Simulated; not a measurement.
**Run report: Cu, single-point calculation**

System: Cu (slab, 9 atoms in the cell).
Method: DFT, PBEsol, plane waves, PAW, no spin polarisation.

The structure derives from an entry of the Crystallography Open Database. Figures and captions count atoms from 1; the log counts them from 0 in places.

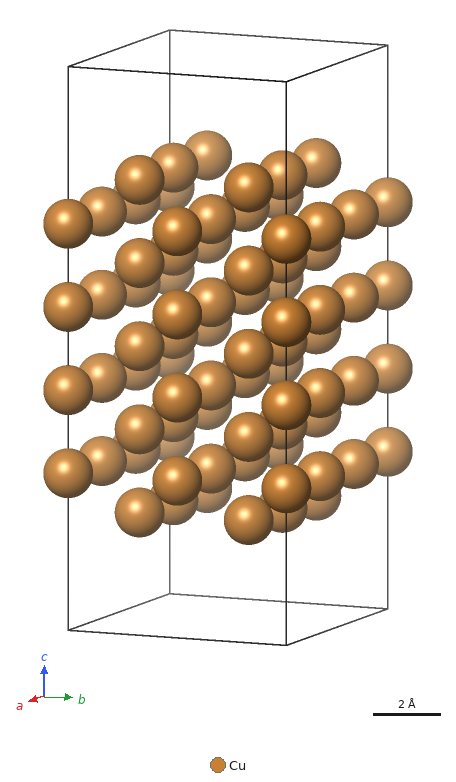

The structure as given in the input (spheres-only view of the 3 × 2 repeat of the cell, with the vacuum cut short, seen slightly off an axis).

Input
```yaml
crystal:
  lattice:
    - [2.5196845177, 0.0, 0.0]
    - [0.0, 3.5633720178, 0.0]
    - [0.0, 0.0, 25.0787380707]
  atoms:
    - { symbol: Cu, position: [0.5, 0.5, 0.2990581097] }
    - { symbol: Cu, position: [0.0, 0.0, 0.3492935822] }
    - { symbol: Cu, position: [0.5, 0.5, 0.3995290548] }
    - { symbol: Cu, position: [0.0, 0.0, 0.4497645274] }
    - { symbol: Cu, position: [0.5, 0.5, 0.5] }
    - { symbol: Cu, position: [0.0, 0.0, 0.5502354726] }
    - { symbol: Cu, position: [0.5, 0.5, 0.6004709452] }
    - { symbol: Cu, position: [0.0, 0.0, 0.6507064178] }
    - { symbol: Cu, position: [0.5, 0.5, 0.7009418903] }
basis:
  ecutwfc: 420
kpoints:
  mp_grid: { grid: [14, 10, 1] }
hamiltonian:
  xc: pbesol
scf:
  occupations: { method: gaussian, width: 0.1 }
  eigensolver: { kind: davidson }
output:
  forces: true
  eigenvalues: true
  stress: true
efield:
  axis: 3
  dipole_correction: true
  ramp_width: 0.04
```

Launch command:
```bash
dft run input.yaml --threads 1 --pin off --max-ram 2560MiB --backend cpu --events-out ev --progress --plain --runs-dir out
```

The program's output
```
Engine: dft, x86_64-unknown-linux-gnu
Pseudopotentials: kind: paw
Pseudopotential: Cu, paw, valence charge 19, recommended cutoff 420 eV (normal), Cu.paw
Functional definition: PBEsol
  exchange = pbesol_x
  correlation = pbesol_c
Crystal: 9 atoms, lattice volume = 225.171 Å³
Basis set: ecut = 420 eV, 4405 PW (Γ), exchange–correlation on 36×48×360 points (8 copies of the dense FFT grid, shifted against one another)
Bands: 103, of which v1, the nominal top of the filled ones, is band 86 counted from 1 (85 counted from 0)
Symmetry: 4 space group operations
k-points: 48 of 140
Non-local potential: Cu, projectors of the file, l = 0: 3, l = 1: 2, l = 2: 3, l = 3: 1
PAW form: soft (Blöchl's): semilocal exchange-correlation on the pseudo side does not see the compensation charge
PAW frozen core: Cu, regenerated for the run's functional, and the local potential with it (the file was generated under x = pbe(κ = 0.804, μ = 0.2195149727645171), c = pbe(β = 0.06672455060314922))
PAW one-centre angular grid: Cu, 590 points (default); XC on 64 Gauss nodes
Initial density: superposition of atomic densities (neutral atoms: chi_scale 0, normalization atom), corrected by the library's trained network
Initial wavefunctions: pseudopotential atomic-orbital guess
Functional: x = pbesol(κ = 0.804, μ = 0.12345679012345678), c = pbesol(β = 0.046)
SCF iter   1: F=—  HF=-59296.807814 eV  |F-HF|=—  |Δ(HF+E_count)|=         —  Δρ=1.55e-2  dr2=4.54e-1  ethr=1.77e-3  p=0.000 e·Å  D=5.34e-13 V/Å  ΔV_dip=-0.00 eV  dr2_dipole=2.90e-11  V_vac-E_F(+/−)=4.28/4.28 eV  ⟨swp⟩=13.2  Hψ=25934  notcnv=0  reapply=28
efield: sawtooth ramp at fractional position 0.9800 (placed from the atoms, in the widest stretch of the axis that holds none; the zero of the levels goes with the place), width 0.0400; the density the first Hamiltonian is built on has a dipole p = 0.000 e·Å; the dipole correction subtracts the counter field D = 5.34e-13 V/Å, which shifts the + side's vacuum level by -0.00 eV against the − side's; the planar-averaged density in the ramp window peaks in size at 9.7e-6 e/Å³
preconditioner: auto → LDOS  [metal: Δε(μ)=0.017 eV  Ē_g=8.649 eV  σ=0.100 eV  W_gap=0.10  n_scr=64 (ndim 8)  ℏωp=24.6 eV  f_vac=0.507  D(μ)=2.40/eV (n_scr^D=10)  β→1.0]
SCF iter   2: F=—  HF=-59297.419514 eV  |F-HF|=—  |Δ(HF+E_count)|=   6.12e-1  Δρ=4.60e-2  dr2=2.62e0  ethr=2.65e-4  p=-0.000 e·Å  D=-1.62e-7 V/Å  ΔV_dip=0.00 eV  dr2_dipole=3.08e-10  V_vac-E_F(+/−)=4.68/4.68 eV  ⟨swp⟩=4.5  Hψ=17323  notcnv=0  defer=2  recentre
iter 3 solved again at ethr=5.62e-6 eV; its pass at ethr=2.65e-4 eV (dr2=9.61e-3 eV) is discarded
SCF iter   3: F=—  HF=-59296.743797 eV  |F-HF|=—  |Δ(HF+E_count)|=   6.76e-1  Δρ=2.75e-3  dr2=9.61e-3  ethr=5.62e-6  p=-0.000 e·Å  D=-3.92e-8 V/Å  ΔV_dip=0.00 eV  dr2_dipole=7.98e-12  V_vac-E_F(+/−)=4.43/4.43 eV  ⟨swp⟩=2.0  Hψ=26037  notcnv=0
SCF iter   4: F=—  HF=-59296.742284 eV  |F-HF|=—  |Δ(HF+E_count)|=   1.51e-3  Δρ=1.18e-3  dr2=2.18e-3  ethr=5.62e-6  p=0.000 e·Å  D=1.14e-7 V/Å  ΔV_dip=-0.00 eV  dr2_dipole=2.16e-12  V_vac-E_F(+/−)=4.44/4.44 eV  ⟨swp⟩=3.7  Hψ=10833  notcnv=0
SCF iter   5: F=—  HF=-59296.741976 eV  |F-HF|=—  |Δ(HF+E_count)|=   3.08e-4  Δρ=1.95e-4  dr2=4.40e-5  ethr=1.28e-6  p=0.000 e·Å  D=1.42e-7 V/Å  ΔV_dip=-0.00 eV  dr2_dipole=1.49e-13  V_vac-E_F(+/−)=4.44/4.44 eV  ⟨swp⟩=3.0  Hψ=10348  notcnv=0
SCF iter   6: F=—  HF=-59296.742047 eV  |F-HF|=—  |Δ(HF+E_count)|=   7.05e-5  Δρ=9.92e-5  dr2=1.59e-5  ethr=2.58e-8  p=0.000 e·Å  D=1.17e-7 V/Å  ΔV_dip=-0.00 eV  dr2_dipole=8.46e-13  V_vac-E_F(+/−)=4.44/4.44 eV  ⟨swp⟩=4.2  Hψ=12528  notcnv=0  defer=1
SCF iter   7: F=—  HF=-59296.742052 eV  |F-HF|=—  |Δ(HF+E_count)|=   5.37e-6  Δρ=4.10e-5  dr2=2.79e-6  ethr=9.29e-9  p=0.000 e·Å  D=5.31e-8 V/Å  ΔV_dip=-0.00 eV  dr2_dipole=6.66e-13  V_vac-E_F(+/−)=4.44/4.44 eV  ⟨swp⟩=3.1  Hψ=9636  notcnv=0
SCF iter   8: F=—  HF=-59296.742055 eV  |F-HF|=—  |Δ(HF+E_count)|=   2.57e-6  Δρ=1.41e-5  dr2=8.16e-7  ethr=1.63e-9  p=0.000 e·Å  D=3.06e-8 V/Å  ΔV_dip=-0.00 eV  dr2_dipole=5.32e-14  V_vac-E_F(+/−)=4.44/4.44 eV  ⟨swp⟩=3.0  Hψ=10401  notcnv=0
SCF iter   9: F=—  HF=-59296.742055 eV  |F-HF|=—  |Δ(HF+E_count)|=   5.65e-7  Δρ=1.22e-5  dr2=2.26e-7  ethr=4.77e-10  p=0.000 e·Å  D=9.90e-9 V/Å  ΔV_dip=-0.00 eV  dr2_dipole=4.13e-16  V_vac-E_F(+/−)=4.44/4.44 eV  ⟨swp⟩=3.1  Hψ=9933  notcnv=0  defer=2
SCF iter  10: F=-59296.742055 eV  HF=-59296.742055 eV  |F-HF|=5.97e-9  |Δ(HF+E_count)|=   5.15e-8  Δρ=4.43e-6  dr2=3.61e-8  ethr=1.32e-10  p=0.000 e·Å  D=1.17e-8 V/Å  ΔV_dip=-0.00 eV  dr2_dipole=1.19e-15  V_vac-E_F(+/−)=4.44/4.44 eV  ⟨swp⟩=3.0  Hψ=10688  notcnv=0
the search or the solves at the SCF's close seem to have found levels that the self-consistency loop had missed (the run counts 1). By its estimate they hold under 1e-12 electrons; where the run keeps them, the occupations were computed again with them
SCF 1 converged in 10 iterations: F = -59296.742055 eV  dr2 = 3.61e-8
  Residual-converged pass: ⟨swp⟩=3.0  Hψ=10744  notcnv=0  max |occ|·‖R‖ = 6.3e-6 eV (tolerance 6.7e-6 eV)  dr2=3.67e-8  dr2_onsite=1.07e-8  max |Δocc| = 7.6e-11
  greatest PAW one-centre occupation: 1.000 electrons in one spin orbital (limit 2), on the Cu atom at site 8 (counted from 0), in its partial waves of l = 0
```

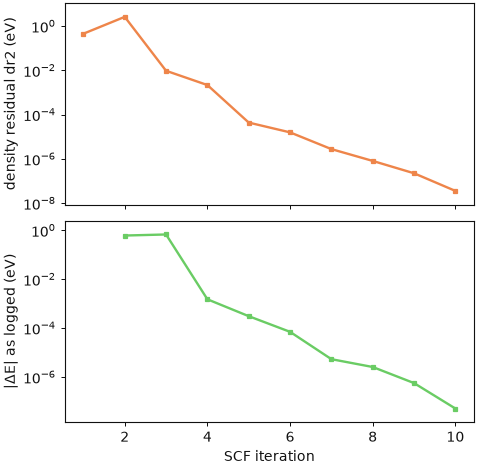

Convergence of the self-consistent field: density residual dr2 and size of the energy change against the SCF iteration. The residual comes down, with one marked jump up, by a factor of about 6, at step 2.

```
SCF converged after 10 iterations
Free energy (F): -59296.742055 eV
Harris-Foulkes:  -59296.742055 eV  (|F-HF|=5.97e-9)
Internal energy: -59296.730682 eV  (E = F + TS)
E sigma→0 (E₀):  -59296.736369 eV
Entropy (-TS):   -0.011373 eV (-1.264 meV/atom)
Fermi energy:    5.509620 eV
Dipole field:    D = 0.000000 V/Å  (p = 0.000000 e·Å, saw-weighted, corrected)
Work function:   Φ+ = 4.4388 eV   Φ− = 4.4388 eV
Levels:          The Fermi level and band energies are counted from a zero that moves with the ramp; work functions are not
--- Per-component energies (eV) ---
  E_band       = -5133.021453
  E_kinetic    = 2702.443059
  E_local      = -407898.331514  (includes V_loc(G=0)·N_el)
  E_nonlocal   = 3531.945805
  E_hartree    = 200811.821500
  E_xc         = -798.700159
  E_vxc        = -1035.080434  (∫ρ·V_xc dr)
  E_paw        = -14643.948763  (= ΣΔE_a)
  E_vpaw       = -4057.678809  (= ΣTr[D̂ρ^β])
  E_aug_tail   = 0.002099  (compensation charges beyond the density's cutoff)
  E_efield     = 0.000000  (sawtooth field / dipole correction)
  E_vefield    = 0.000000  (∫n·V_field dr)
  E_ewald      = 156996.181472
  E_core_change = 1.855820  (= ΣΔE_core)
  E_smearing   = -0.011373  (= −TS)
  E_closure    = -0.000000  (closes the sum)
  Σ components = -59296.742055   (vs F -59296.742055, Δ=0.00e0)
--- Forces (eV/Å), atoms counted from 1 ---
  atom   1  Cu     0.00000000     0.00000000     0.48260824
  atom   2  Cu     0.00000000     0.00000000    -0.39143297
  atom   3  Cu     0.00000000     0.00000000    -0.04738780
  atom   4  Cu     0.00000000     0.00000000     0.01312653
  atom   5  Cu     0.00000000     0.00000000    -0.00000003
  atom   6  Cu     0.00000000     0.00000000    -0.01312664
  atom   7  Cu     0.00000000     0.00000000     0.04738769
  atom   8  Cu     0.00000000     0.00000000     0.39143291
  atom   9  Cu     0.00000000     0.00000000    -0.48260832
  max |Σ_I F_I| component: 3.92e-7 eV/Å
--- Stress (GPa, compression-positive) ---
       -1.599122       0.000000       0.000000
        0.000000      -2.091209       0.000000
        0.000000       0.000000      -1.209225
  P = ⅓ Tr σ = -1.6332 GPa (-16.332 kbar)
--- Band table (eV; the first three rows and the last of 48) ---
  k-point 0: bands = ["-106.8533", "-106.8496", "-106.7916", "-106.7915", "-106.7753", "-106.7476", "-106.7476", "-106.2218", "-106.2218", "-64.4070", "-64.4058", "-64.3889", "-64.3755", "-64.3338", "-64.3306", "-64.3272", "-64.3247", "-64.3234", "-64.3058", "-64.2880", "-64.2873", "-64.2841", "-64.2778", "-64.2625", "-64.2618", "-64.2604", "-64.2586", "-64.2541", "-64.2326", "-64.2326", "-63.7798", "-63.7798", "-63.7392", "-63.7392", "-63.7220", "-63.7220", "-3.9656", "-3.1469", "-1.9110", "-0.4868", "0.5150", "0.7605", "0.8893", "0.9860", "1.1668", "1.3123", "1.5641", "1.7300", "1.9003", "1.9379", "1.9658", "2.1748", "2.1791", "2.2892", "2.3865", "2.4553", "2.4683", "2.5129", "2.5759", "2.6338", "2.7571", "2.7846", "2.8973", "2.9670", "3.0048", "3.0058", "3.1626", "3.1628", "3.1722", "3.3103", "3.3263", "3.4421", "3.4427", "3.4811", "3.5628", "3.6419", "3.6778", "3.7292", "3.9341", "3.9413", "3.9454", "3.9724", "3.9773", "4.1303", "4.1431", "4.5668", "5.7352", "7.4195", "7.4920", "8.8588", "9.1579", "9.7977", "10.6320", "10.7396", "11.0545", "12.6638", "12.9052", "13.0958", "13.1009", "13.4590", "14.2088", "14.8776", "15.2626"]
  k-point 1: bands = ["-106.8531", "-106.8495", "-106.7916", "-106.7915", "-106.7753", "-106.7476", "-106.7476", "-106.2218", "-106.2218", "-64.4086", "-64.4044", "-64.3913", "-64.3743", "-64.3331", "-64.3316", "-64.3292", "-64.3268", "-64.3147", "-64.3071", "-64.2880", "-64.2874", "-64.2842", "-64.2798", "-64.2631", "-64.2611", "-64.2608", "-64.2573", "-64.2543", "-64.2328", "-64.2328", "-63.7799", "-63.7799", "-63.7393", "-63.7393", "-63.7219", "-63.7219", "-3.8414", "-3.0285", "-1.8078", "-0.4249", "0.5169", "0.7288", "0.8943", "1.0131", "1.1555", "1.2916", "1.4972", "1.7349", "1.9851", "2.0200", "2.0221", "2.2041", "2.2550", "2.3180", "2.4284", "2.4395", "2.4780", "2.5159", "2.6002", "2.6214", "2.7480", "2.7700", "2.7820", "2.8849", "2.9579", "3.0015", "3.1550", "3.1958", "3.2779", "3.2937", "3.3275", "3.4006", "3.4243", "3.4863", "3.5647", "3.6256", "3.6528", "3.7943", "3.8775", "3.9083", "3.9564", "3.9782", "3.9961", "4.1226", "4.1240", "4.5762", "5.7754", "6.7739", "7.4630", "8.0141", "9.2170", "9.5609", "9.9307", "10.7316", "11.1913", "11.6098", "13.0596", "13.2581", "13.4880", "14.0459", "14.5425", "15.3739", "15.4423"]
  k-point 2: bands = ["-106.8528", "-106.8494", "-106.7916", "-106.7915", "-106.7755", "-106.7478", "-106.7478", "-106.2218", "-106.2218", "-64.4133", "-64.3996", "-64.3951", "-64.3751", "-64.3331", "-64.3312", "-64.3275", "-64.3257", "-64.3081", "-64.3077", "-64.2881", "-64.2878", "-64.2867", "-64.2828", "-64.2633", "-64.2620", "-64.2589", "-64.2561", "-64.2549", "-64.2334", "-64.2334", "-63.7799", "-63.7799", "-63.7396", "-63.7396", "-63.7216", "-63.7216", "-3.4734", "-2.6786", "-1.5082", "-0.2604", "0.4859", "0.6426", "0.8640", "1.0749", "1.0833", "1.2394", "1.4828", "1.8154", "2.0622", "2.1610", "2.1955", "2.3054", "2.3472", "2.3514", "2.4268", "2.5118", "2.5418", "2.5874", "2.6128", "2.6324", "2.6786", "2.7416", "2.7462", "2.8157", "2.8701", "2.8927", "3.0891", "3.1971", "3.3110", "3.3138", "3.3294", "3.3630", "3.3722", "3.4878", "3.5698", "3.6385", "3.6747", "3.7818", "3.8166", "3.8595", "3.9399", "3.9945", "4.0233", "4.0936", "4.1044", "4.6047", "5.4486", "5.8876", "6.5455", "7.3985", "8.0719", "8.8773", "10.1920", "10.2469", "11.3945", "11.4604", "11.8015", "13.2884", "13.5929", "13.9868", "15.3040", "16.1870", "16.3260"]
  k-point 47: bands = ["-106.8462", "-106.8433", "-106.7859", "-106.7857", "-106.7702", "-106.7426", "-106.7425", "-106.2161", "-106.2161", "-64.4128", "-64.4052", "-64.3989", "-64.3982", "-64.3907", "-64.3656", "-64.3534", "-64.3403", "-64.3318", "-64.3296", "-64.3171", "-64.3077", "-64.2968", "-64.2889", "-64.2811", "-64.2796", "-64.2695", "-64.2670", "-64.2670", "-64.2565", "-64.2559", "-63.8462", "-63.8462", "-63.7344", "-63.7344", "-63.7163", "-63.7163", "0.3463", "0.3696", "0.7879", "0.8693", "1.2802", "1.3042", "1.3060", "1.4748", "1.6244", "1.6376", "1.6788", "1.9064", "1.9493", "2.0597", "2.0617", "2.2202", "2.2289", "2.2621", "2.2719", "2.2956", "2.3813", "2.4499", "2.4899", "2.4913", "2.7482", "2.7754", "2.7873", "2.9380", "3.1353", "3.1488", "3.2509", "3.2743", "3.5368", "3.5719", "3.6871", "3.8521", "3.8720", "3.8949", "3.9050", "3.9388", "3.9781", "4.0263", "4.0445", "4.1873", "4.2057", "5.0820", "5.1806", "6.4215", "6.5885", "8.0084", "8.2878", "9.5800", "9.5808", "9.7242", "9.8476", "9.9079", "10.2038", "10.3006", "10.6105", "10.9811", "11.2639", "12.0413", "12.5594", "12.6287", "13.0155", "13.3314", "14.5199"]
```

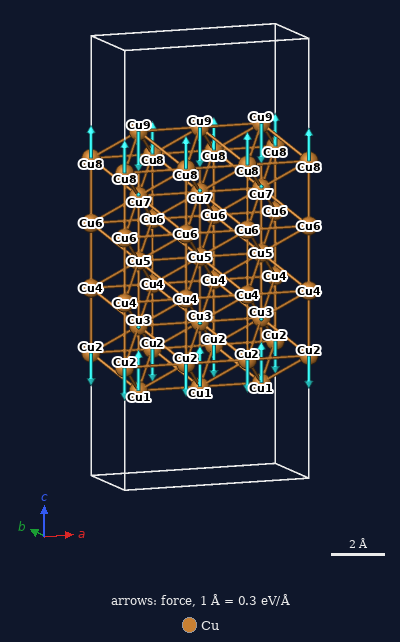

Forces on the atoms as teal arrows (ball-and-stick view of the 3 × 1 repeat of the cell, with the vacuum cut short, seen slightly off an axis; atoms are numbered from 1 in the order of the input); the smallest are left out. The largest act on Cu1, Cu9 (0.48 eV/Å); Cu2, Cu8 (0.39 eV/Å). The geometry is not a stationary point of this energy.

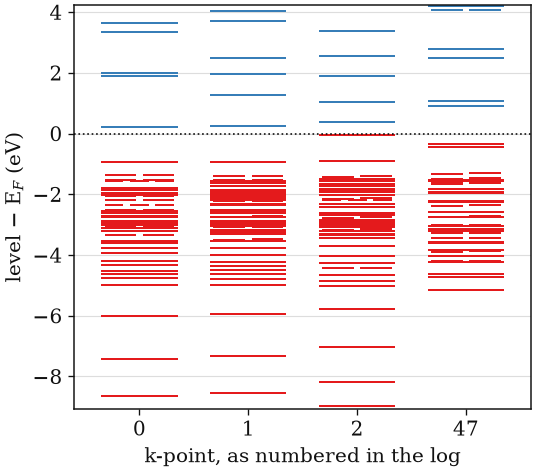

Kohn–Sham levels near the Fermi level (dotted) at the few k-points that the log prints; levels within 0.02 eV of each other stand side by side. The system is metallic on the full mesh.

Results in brief

```json
{"quantity": "outcome", "value": "converged"}
{"quantity": "electrons treated", "value": "171"}
{"quantity": "free energy", "value": "−59296.7421 eV"}
{"quantity": "Fermi energy", "value": "5.510 eV"}
{"quantity": "gap on the k-point mesh", "value": "none (metallic)"}
{"quantity": "largest force (length of the vector)", "value": "0.483 eV/Å"}
{"quantity": "hardware", "value": "1 thread of Intel Xeon @ 2.70GHz, 189 GiB of memory available, shared host"}
{"quantity": "wall time", "value": "3.9 min"}
{"quantity": "peak memory", "value": "0.82 GiB"}
```

Remarks

Settings chosen away from the usual ones: scf.eigensolver.kind set to davidson.
